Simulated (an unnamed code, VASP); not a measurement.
# AlP: VASP beside the unnamed code

One calculation is typed for both programs; each brings its own data sets and cutoff. How far apart do they land?

Main program and level: unnamed code; plane waves, with VASP 6.6.1 beside it; band structure at PBE.

The database entry behind the starting cell differs from later determinations by our own check (0.1 to 0.3 % short, probably kX units), so it need not match the best structure at ambient conditions.

### Step 1. Starting point

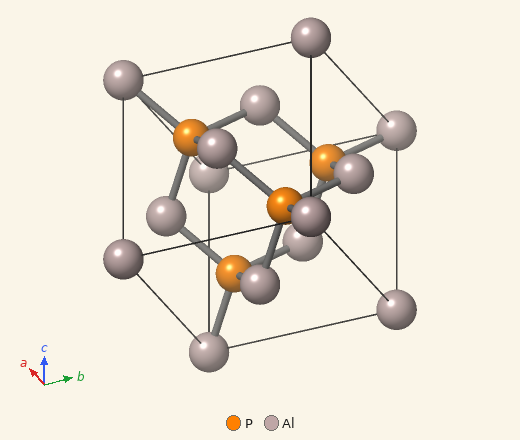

The starting structure, seen from a free direction (phosphorus orange, aluminium light grey). This picture shows the conventional cell, with its axes. Bonds to atoms that aren't drawn are left out. Some periodic images of atoms are drawn too.

Coordinates:

```cif
data_structure
_symmetry_space_group_name_H-M 'P 1'
_symmetry_Int_Tables_number 1
_cell_length_a 3.8544
_cell_length_b 3.8544
_cell_length_c 3.8544
_cell_angle_alpha 60.000
_cell_angle_beta 60.000
_cell_angle_gamma 60.000
_cell_volume 40.49
loop_
_atom_site_label
_atom_site_type_symbol
_atom_site_fract_x
_atom_site_fract_y
_atom_site_fract_z
_atom_site_occupancy
P1 P 0.75000 0.75000 0.75000 1
Al2 Al 0.00000 0.00000 0.00000 1
```

### Step 2. VASP: band structure, PBE

Levels along a path test the potential and the projectors away from the mesh points.

Lines of VASP's logs that name or quote its potential files are left out.

Contents of INCAR:

```
SYSTEM = AlP
PREC = Accurate
ENCUT = 390
EDIFF = 1E-08
NELM = 100
ISMEAR = 0
SIGMA = 0.01
LREAL = .FALSE.
ALGO = Normal
GGA = PE
NBANDS = 10
LORBIT = 11
LWAVE = .TRUE.
LCHARG = .FALSE.
KPAR = 8
```

Contents of POSCAR:

```
AlP
1.0
    0.0000000000      2.7255000000      2.7255000000
    2.7255000000      0.0000000000      2.7255000000
    2.7255000000      2.7255000000      0.0000000000
P Al
1 1
Direct
    0.7500000000      0.7500000000      0.7500000000
    0.0000000000      0.0000000000      0.0000000000
```

Contents of KPOINTS:

```
Automatic mesh
0
Gamma
4 4 4
0 0 0
```

Contents of KPOINTS_OPT:

```
Line mode
12
Line-mode
Reciprocal
  0.00000000   0.00000000   0.00000000 GAMMA
  0.50000000   0.00000000   0.50000000 X

  0.50000000   0.00000000   0.50000000 X
  0.50000000   0.25000000   0.75000000 W

  0.50000000   0.25000000   0.75000000 W
  0.37500000   0.37500000   0.75000000 K

  0.37500000   0.37500000   0.75000000 K
  0.00000000   0.00000000   0.00000000 GAMMA

  0.00000000   0.00000000   0.00000000 GAMMA
  0.50000000   0.50000000   0.50000000 L

  0.50000000   0.50000000   0.50000000 L
  0.62500000   0.25000000   0.62500000 U

  0.62500000   0.25000000   0.62500000 U
  0.50000000   0.25000000   0.75000000 W

  0.50000000   0.25000000   0.75000000 W
  0.50000000   0.50000000   0.50000000 L

  0.50000000   0.50000000   0.50000000 L
  0.37500000   0.37500000   0.75000000 K

  0.62500000   0.25000000   0.62500000 U
  0.50000000   0.00000000   0.50000000 X
```

The projector-augmented-wave data sets are P_GW and Al_GW (PBE family, release 64).

On the command line:

```
mpirun -np 8 vasp_std
```

Numbers of over 12 decimals in the logs are rounded to 6 here.

Output:

```text
[banner, memory and clock lines left out]
running    8 mpi-ranks, on    1 nodes
 distrk:  each k-point on    1 cores,    8 groups
 distr:  one band on    1 cores,    1 groups

 POSCAR found type information on POSCAR P Al
 POSCAR found :  2 types and       2 ions
|                                                                             |
|           W    W    AA    RRRRR   N    N  II  N    N   GGGG   !!!           |
|           W    W   A  A   R    R  NN   N  II  NN   N  G    G  !!!           |
|           W    W  A    A  R    R  N N  N  II  N N  N  G       !!!           |
|           W WW W  AAAAAA  RRRRR   N  N N  II  N  N N  G  GGG   !            |
|           WW  WW  A    A  R   R   N   NN  II  N   NN  G    G                |
|           W    W  A    A  R    R  N    N  II  N    N   GGGG   !!!           |
|                                                                             |
|     For optimal performance we recommend to set                             |
|       NCORE = 2 up to number-of-cores-per-socket                            |
|     NCORE specifies how many cores store one orbital (NPAR=cpu/NCORE).      |
|     This setting can greatly improve the performance of VASP for DFT.       |
|     The default, NCORE=1 might be grossly inefficient on modern             |
|     multi-core architectures or massively parallel machines. Do your        |
|     Unfortunately you need to use the default for GW and RPA                |
|     calculations (for HF NCORE is supported but not extensively tested      |
|     yet).                                                                   |
|                                                                             |

 LDA part: xc-table for (Slater+PW92), standard interpolation
 POSCAR, INCAR and KPOINTS ok, starting setup
 FFT: planning ... GRIDC
 FFT: planning ... GRID_SOFT
 FFT: planning ... GRID
 WAVECAR not read
 entering main loop
       N       E                     dE             d eps       ncg     rms          rms(c)
DAV:   1     0.147341585700E+02    0.14734E+02   -0.36176E+03   160   0.579E+02
DAV:   2    -0.972401158329E+01   -0.24458E+02   -0.23176E+02   266   0.120E+02
DAV:   3    -0.106412176111E+02   -0.91721E+00   -0.91440E+00   196   0.185E+01
DAV:   4    -0.106574000980E+02   -0.16182E-01   -0.16181E-01   242   0.373E+00
DAV:   5    -0.106575736965E+02   -0.17360E-03   -0.17360E-03   216   0.272E-01    0.326E+00
DAV:   6    -0.103238972609E+02    0.33368E+00   -0.68092E-01   194   0.337E+00    0.171E+00
DAV:   7    -0.102745954419E+02    0.49302E-01   -0.24363E-01   226   0.224E+00    0.613E-01
DAV:   8    -0.102750625997E+02   -0.46716E-03   -0.16216E-02   196   0.739E-01    0.690E-02
DAV:   9    -0.102752530818E+02   -0.19048E-03   -0.10297E-03   208   0.213E-01    0.324E-02
DAV:  10    -0.102753553166E+02   -0.10223E-03   -0.13937E-04   208   0.714E-02    0.804E-03
DAV:  11    -0.102753625299E+02   -0.72133E-05   -0.39914E-05   190   0.332E-02    0.547E-03
DAV:  12    -0.102753625022E+02    0.27675E-07   -0.63305E-06   206   0.129E-02    0.342E-04
DAV:  13    -0.102753624762E+02    0.26064E-07   -0.27502E-07   236   0.372E-03    0.238E-04
DAV:  14    -0.102753624197E+02    0.56472E-07   -0.12852E-08   214   0.703E-04    0.802E-05
DAV:  15    -0.102753624074E+02    0.12265E-07   -0.10143E-09   114   0.196E-04    0.267E-05
DAV:  16    -0.102753624089E+02   -0.14706E-08   -0.33196E-10   122   0.122E-04
   1 F= -.10275362E+02 E0= -.10275362E+02  d E =-.120673E-61
 Start KPOINTS_OPT (optional k-point list driver)
k-point batch [1-8\120]
       N       E                     dE             ncg
DAV:   1     0.236658048510E+03   -0.35600E+03      160
DAV:   2     0.321623370433E+02   -0.20450E+03      262
DAV:   3     0.246218812799E+02   -0.75405E+01      208
DAV:   4     0.245125161625E+02   -0.10937E+00      244
DAV:   5     0.245119158213E+02   -0.60034E-03      190
DAV:   6     0.245119002662E+02   -0.15555E-04      234
DAV:   7     0.245118999702E+02   -0.29599E-06      190
DAV:   8     0.245118999656E+02   -0.46033E-08      166
[...]
k-point batch [113-120\120]
       N       E                     dE             ncg
DAV:   1     0.965217182873E+02   -0.20621E+04      160
DAV:   2    -0.459610560419E+02   -0.14248E+03      264
DAV:   3    -0.511195072561E+02   -0.51585E+01      240
DAV:   4    -0.512095642054E+02   -0.90057E-01      314
DAV:   5    -0.512096255619E+02   -0.61357E-04      232
DAV:   6    -0.512096262846E+02   -0.72262E-06      300
DAV:   7    -0.512096262857E+02   -0.11038E-08      240
 writing wavefunctions
```

Hardware: 8 MPI ranks of Intel Xeon 6975P-C (Granite Rapids), shared host.

OUTCAR, selected parts (step 2):

```text
ion  position               nearest neighbor table
   1  0.750  0.750  0.750-   2 2.36   2 2.36   2 2.36   2 2.36
   2  0.000  0.000  0.000-   1 2.36   1 2.36   1 2.36   1 2.36

  LATTYP: Found a face centered cubic cell.
 ALAT       =     5.4510000000

 Subroutine GETGRP returns: Found 24 space group operations
 (whereof 24 operations were pure point group operations)

The static configuration has the point symmetry T_d .

 Found      8 irreducible k-points:

   k-points           NKPTS =      8   k-points in BZ     NKDIM =      8   number of bands    NBANDS=     10

   dimension x,y,z NGX =    28 NGY =   28 NGZ =   28
   dimension x,y,z NGXF=    56 NGYF=   56 NGZF=   56

   ENCUT  =  390.0 eV  28.66 Ry    5.35 a.u.   6.21  6.21  6.21*2*pi/ulx,y,z

   NELECT =       8.0000    total number of electrons

 k-points in reciprocal lattice and weights: Automatic mesh
   0.00000000  0.00000000  0.00000000       0.016
   0.25000000  0.00000000  0.00000000       0.125
   0.50000000  0.00000000  0.00000000       0.062
   0.25000000  0.25000000  0.00000000       0.094
   0.50000000  0.25000000  0.00000000       0.375
  -0.25000000  0.25000000  0.00000000       0.188
   0.50000000  0.50000000  0.00000000       0.047
  -0.25000000  0.50000000  0.25000000       0.094

 average (electrostatic) potential at core
       1 -74.3018       2 -53.0411

 E-fermi :   4.0605

 k-point     1 :       0.0000    0.0000    0.0000
  band No.  band energies     occupation
      1      -7.5960      2.00000
      2       3.9446      2.00000
      3       3.9446      2.00000
      4       3.9446      2.00000
      5       7.2824      0.00000
      6       8.4873      0.00000
      7       8.4873      0.00000
      8       8.4873      0.00000
      9      12.7430      0.00000
    ...

 k-point     2 :       0.2500    0.0000    0.0000
  band No.  band energies     occupation
      1      -6.9329      2.00000
      2       0.7525      2.00000
      3       3.4976      2.00000
      4       3.4976      2.00000
      5       7.2756      0.00000
      6       9.0773      0.00000
      7       9.0773      0.00000
      8      10.9048      0.00000
      9      12.2412      0.00000
    ...

 k-point     3 :       0.5000    0.0000    0.0000
  band No.  band energies     occupation
      1      -5.8983      2.00000
      2      -1.6228      2.00000
      3       3.1745      2.00000
      4       3.1745      2.00000
      5       6.7616      0.00000
      6       8.7397      0.00000
      7       8.7397      0.00000
      8      12.2214      0.00000
      9      15.4247      0.00000
    ...

  Total        0.7640089      0.7640089      0.7640089     -0.0000000     -0.0000000      0.0000000
  in kB       30.2301607     30.2301607     30.2301607     -0.0000000     -0.0000000      0.0000000
  external PRESSURE =      30.2301607 kB  Pullay stress =       0.0000000 kB

  energy-cutoff  :      390.00
  volume of cell :       40.49
      direct lattice vectors                 reciprocal lattice vectors
     0.000000000  2.725500000  2.725500000    -0.183452578  0.183452578  0.183452578
     2.725500000  0.000000000  2.725500000     0.183452578 -0.183452578  0.183452578
     2.725500000  2.725500000  0.000000000     0.183452578  0.183452578 -0.183452578

 POSITION                                       TOTAL-FORCE (eV/Angst)
 -----------------------------------------------------------------------------------
      4.08825      4.08825      4.08825         0.000000      0.000000      0.000000
      0.00000      0.00000      0.00000        -0.000000     -0.000000     -0.000000
 -----------------------------------------------------------------------------------
    total drift:                                0.000000      0.000000      0.000000

  FREE ENERGIE OF THE ION-ELECTRON SYSTEM (eV)
  ---------------------------------------------------
  free  energy   TOTEN  =       -10.2753624089 eV

  energy  without entropy=      -10.2753624089  energy(sigma->0) =      -10.27536241

 total charge
# of ion       s       p       d       tot
------------------------------------------
    1        1.099   1.826   0.034   2.959
    2        0.462   0.487   0.086   1.035
--------------------------------------------------
tot          1.562   2.313   0.120   3.994

[... 3 further parts left out ...]
```

The run ends at a pressure of 3.02 GPa.

### Step 3. The unnamed code: band structure, PBE

The unnamed code runs on its default PAW (the set named soft_2) files.

The same cell, functional, mesh and smearing now go to the unnamed code, which takes its cutoff from its data sets.

Contents of input.yaml:

```yaml
crystal:
  lattice:
    - [0.0, 2.7255, 2.7255]
    - [2.7255, 0.0, 2.7255]
    - [2.7255, 2.7255, 0.0]
  atoms:
    - { symbol: P, position: [0.75, 0.75, 0.75] }
    - { symbol: Al, position: [0.0, 0.0, 0.0] }
hamiltonian:
  xc: pbe
  pseudopotentials: { kind: paw }
kpoints:
  mp_grid: { grid: [4, 4, 4] }
  band_path:
    path:
      - [0.0, 0.0, 0.0]
      - [0.18182, 0.0, 0.18182]
      - [0.36364, 0.0, 0.36364]
      - [0.5, 0.0, 0.5]
      - [0.5, 0.09091, 0.59091]
      - [0.5, 0.18182, 0.68182]
      - [0.5, 0.25, 0.75]
      - [0.45455, 0.29545, 0.75]
      - [0.40909, 0.34091, 0.75]
      - [0.375, 0.375, 0.75]
      - [0.20455, 0.20455, 0.40909]
      - [0.06818, 0.06818, 0.13636]
      - [0.04545, 0.04545, 0.04545]
      - [0.22727, 0.22727, 0.22727]
      - [0.40909, 0.40909, 0.40909]
      - [0.51136, 0.47727, 0.51136]
      - [0.55682, 0.38636, 0.55682]
      - [0.60227, 0.29545, 0.60227]
      - [0.61364, 0.25, 0.63636]
      - [0.56818, 0.25, 0.68182]
      - [0.51136, 0.25, 0.73864]
      - [0.5, 0.29545, 0.70455]
      - [0.5, 0.38636, 0.61364]
      - [0.5, 0.47727, 0.52273]
      - [0.47727, 0.47727, 0.54545]
      - [0.43182, 0.43182, 0.63636]
      - [0.38636, 0.38636, 0.72727]
      - [0.60227, 0.20455, 0.60227]
      - [0.55682, 0.11364, 0.55682]
      - [0.5, 0.0, 0.5]
    npoints: 1
scf:
  occupations: { method: gaussian, width: 0.01 }
  n_extra_bands: 7
output:
  forces: true
  stress: true
  eigenvalues: true
```

On the command line:

```
dft run input.yaml --threads 2 --pin off --max-ram 4608MiB --backend cpu --events-out ev --progress --plain --runs-dir out
```

Output:

```text
scf.n_extra_bands = 7 over 4 filled bands (N_el = 8.0): the run solves 11 bands
Engine: dft, aarch64-unknown-linux-gnu
Pseudopotentials: kind: paw
Pseudopotential: P, paw, valence charge 5, recommended cutoff 420 eV (normal), P.paw
Pseudopotential: Al, paw, valence charge 3, recommended cutoff 420 eV (normal), Al.paw
Functional definition: PBE
  parameter kappa = 0.804
  parameter beta = 0.066725
  exchange = pbe_x(kappa = kappa, mu = beta*pi^2/3)
  correlation = pbe_c(beta = beta)
Crystal: 2 atoms, lattice volume = 40.492 Å³
Basis set: ecut = 420 eV, 749 PW (Γ), exchange–correlation on 54×54×54 points (8 copies of the dense FFT grid, shifted against one another)
Bands: 11, of which v1, the nominal top of the filled ones, is band 4 counted from 1 (3 counted from 0)
Symmetry: 24 space group operations
Space group: F-43m (ITA 216), of the structure as read, at distance tolerance 3.4e-5 Å
k-points: 8 of 64 (time reversal used)
Non-local potential: P, projectors of the file, l = 0: 2, l = 1: 2, l = 2: 2
Non-local potential: Al, projectors of the file, l = 0: 2, l = 1: 2, l = 2: 1
PAW form: soft (Blöchl's): semilocal exchange-correlation on the pseudo side does not see the compensation charge
PAW one-centre angular grid: P, 110 points (default); XC on 64 Gauss nodes
PAW one-centre angular grid: Al, 110 points (default); XC on 64 Gauss nodes
Initial density: superposition of atomic densities (neutral atoms: chi_scale 0, normalization atom), corrected by the library's trained network
Initial wavefunctions: pseudopotential atomic-orbital guess
Functional: x = pbe(κ = 0.804, μ = 0.219515), c = pbe(β = 0.066725)
SCF iter   1: F=—  HF=-1294.336675 eV  |F-HF|=—  |Δ(HF+E_count)|=         —  Δρ=7.64e-4  dr2=2.80e-4  ethr=1.77e-3  ⟨swp⟩=6.5  Hψ=761  notcnv=0
preconditioner: auto → none  [insulator: Δε(μ)=1.557 eV  Ē_g=12.369 eV  σ=0.010 eV  W_gap=1.00  n_scr=8 (ndim 8)  ℏωp=16.5 eV  f_vac=0.000  D(μ)=0.00/eV (n_scr^D=0)  ε∞_Penn≈2.8]
SCF iter   2: F=—  HF=-1294.336741 eV  |F-HF|=—  |Δ(HF+E_count)|=   6.61e-5  Δρ=4.22e-4  dr2=5.60e-5  ethr=3.50e-6  ⟨swp⟩=3.0  Hψ=231  notcnv=0  defer=19
SCF iter   3: F=—  HF=-1294.336758 eV  |F-HF|=—  |Δ(HF+E_count)|=   1.76e-5  Δρ=1.71e-4  dr2=6.43e-6  ethr=6.99e-7  ⟨swp⟩=2.1  Hψ=96  notcnv=0  defer=19
SCF iter   4: F=—  HF=-1294.336766 eV  |F-HF|=—  |Δ(HF+E_count)|=   7.87e-6  Δρ=3.38e-5  dr2=6.02e-7  ethr=8.04e-8  ⟨swp⟩=2.0  Hψ=97  notcnv=0  defer=19
iter 5 did not close the SCF: its close was put off for the readings that it lacked (scf_convergence_deferred on its scf_iter line)
SCF iter   5: F=-1294.336766 eV  HF=-1294.336766 eV  |F-HF|=8.14e-9  |Δ(HF+E_count)|=   1.50e-7  Δρ=4.76e-6  dr2=5.41e-9  ethr=7.52e-9  ⟨swp⟩=2.9  Hψ=104  notcnv=0  defer=19
SCF iter   6: F=-1294.336766 eV  HF=-1294.336766 eV  |F-HF|=1.91e-10  |Δ(HF+E_count)|=   8.84e-9  Δρ=5.13e-7  dr2=5.98e-11  ethr=6.77e-11  ⟨swp⟩=6.5  Hψ=476  notcnv=0
SCF 1 converged in 6 iterations: F = -1294.336766 eV  dr2 = 5.98e-11
  greatest PAW one-centre occupation: 0.777 electrons in one spin orbital (limit 2), on the P atom at site 0 (counted from 0), in its partial waves of l = 0
NSCF: frozen V_eff on 30 k-points
SCF converged after 6 iterations
Free energy (F): -1294.336766 eV
Harris-Foulkes:  -1294.336766 eV  (|F-HF|=1.91e-10)
Internal energy: -1294.336766 eV  (E = F + TS)
E sigma→0 (E₀):  -1294.336766 eV
Fermi energy:    5.904908 eV
--- Per-component energies (eV) ---
  E_band       = 5.474896
  E_kinetic    = 94.519181
  E_local      = -82.284783  (includes V_loc(G=0)·N_el)
  E_nonlocal   = 44.663724
  E_hartree    = 25.168629
  E_xc         = -101.780545
  E_vxc        = -90.369806  (∫ρ·V_xc dr)
  E_paw        = -1036.949059  (= ΣΔE_a)
  E_vpaw       = -11.390645  (= ΣTr[D̂ρ^β])
  E_aug_tail   = 0.000001  (compensation charges beyond the density's cutoff)
  E_ewald      = -237.673915
  E_smearing   = -0.000000  (= −TS)
  E_closure    = 0.000000  (closes the sum)
  Σ components = -1294.336766   (vs F -1294.336766, Δ=0.00e0)
--- Forces (eV/Å), atoms counted from 1 ---
  atom   1  P      0.00000000    -0.00000000     0.00000000
  atom   2  Al    -0.00000000     0.00000000    -0.00000000
  max |Σ_I F_I| component: 1.85e-17 eV/Å
--- Stress (GPa, compression-positive) ---
        3.155276      -0.000000      -0.000000
       -0.000000       3.155276       0.000000
       -0.000000       0.000000       3.155276
  P = ⅓ Tr σ = 3.1553 GPa (31.553 kbar)
--- Band table (eV; the first three rows and the last of 8) ---
  k-point 0: bands = [-6.4021, 5.1312, 5.1312, 5.1312, 8.4755, 9.6767, 9.6767, 9.6767, ... 3 higher]
  k-point 1: bands = [-5.7393, 1.9427, 4.6856, 4.6856, 8.4659, 10.2634, 10.2634, 12.0938, ... 3 higher]
  k-point 2: bands = [-4.7053, -0.4309, 4.3633, 4.3633, 7.9513, 9.9233, 9.9233, 13.4031, ... 3 higher]
  k-point 7: bands = [-3.9830, 0.1871, 1.9340, 2.2932, 9.4373, 11.0814, 11.2537, 11.5045, ... 3 higher]
```

Wall time 0.96 s (2 threads of Arm Neoverse V2, shared host); peak memory 0.26 GiB; 1.3 s of CPU time.

The column dr2 measures how far the density is from self-consistency, as an energy; F and HF (Harris–Foulkes) agree once it is small.

### Step 4. Comparison

Known differences besides the PAW data sets themselves: the cutoff is 420 eV in the unnamed code and 390 eV in VASP; VASP leaves aspherical gradient terms in its spheres out (LASPH is not set), the unnamed code keeps them. Total energies have different zeros and are not compared.

Both answers:

| quantity | unnamed code | VASP | difference |
| --- | --- | --- | --- |
| gap over the path points (eV) | 1.547 | 1.548 | 0.000 |

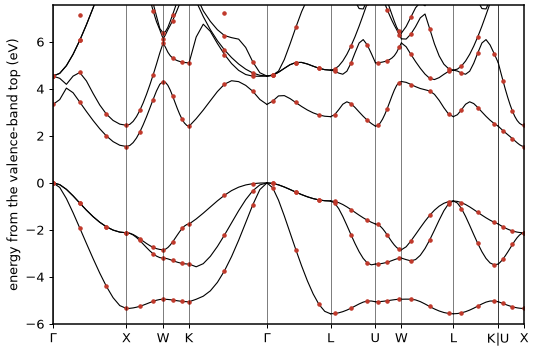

Bands from VASP (lines) and levels from the unnamed code (dots). Dots without a line are higher empty bands that the VASP plot leaves out.

Levels at points of the path, from each program's valence-band top (eV; 3 filled, then empty):

| k (reciprocal lattice) | unnamed code | VASP |
| --- | --- | --- |
| 0.000 0.000 0.000 | 0.00 0.00 0.00 3.34 4.55 4.55 | 0.00 0.00 0.00 3.34 4.54 4.54 |
| 0.182 0.000 0.182 | -1.92 -0.85 -0.85 3.44 4.70 6.06 | -1.92 -0.86 -0.86 3.44 4.70 6.06 |
| 0.364 0.000 0.364 | -4.40 -1.86 -1.86 2.00 2.92 8.97 | -4.41 -1.87 -1.87 2.00 2.92 8.98 |
| 0.500 0.000 0.500 | -5.34 -2.12 -2.12 1.55 2.45 11.09 | -5.34 -2.12 -2.12 1.55 2.45 11.10 |
| 0.500 0.091 0.591 | -5.25 -2.45 -2.37 2.16 3.08 9.49 | -5.25 -2.45 -2.37 2.16 3.08 9.50 |
| 0.500 0.182 0.682 | -5.03 -3.01 -2.74 3.55 4.59 7.31 | -5.04 -3.02 -2.74 3.55 4.59 7.32 |
| 0.500 0.250 0.750 | -4.94 -3.20 -2.84 4.31 5.95 6.12 | -4.95 -3.20 -2.84 4.31 5.95 6.13 |
| 0.455 0.295 0.750 | -4.98 -3.30 -2.51 3.70 5.31 6.90 | -4.98 -3.30 -2.51 3.70 5.31 6.90 |
| 0.409 0.341 0.750 | -5.03 -3.42 -1.94 2.71 5.14 7.87 | -5.04 -3.42 -1.94 2.71 5.14 7.87 |
| 0.375 0.375 0.750 | -5.05 -3.45 -1.75 2.41 5.11 8.46 | -5.06 -3.45 -1.75 2.41 5.11 8.46 |

Among the levels compared (up to four filled and three empty ones at each point), filled levels agree within 5 meV and empty ones within 9 meV.

### Step 5. What came out

```yaml
difference_in_gap_over_the_path_points_band_structure_pbe: -5.0e-4 eV
```

What this shows: The difference in gap over the path points is -5.0e-4 eV (band structure, PBE), within the 0.08 eV picked in this series as the mark of a large difference. Differences of this kind measure data sets and numerical settings, not the functional's error against experiment.

[Lines on the potential files, build, host, timing and source positions are cut from VASP's logs without a mark.]

[Logs are printed without paths, hosts, clocks, repeated set-up lines and the standing remarks that a program may print on its own settings, such as how far it seeks lower states.]

[Hosts, paths, dates, database ids (printed as entryN), source tags and the programs' standing remarks are cut or masked in the printed files.]
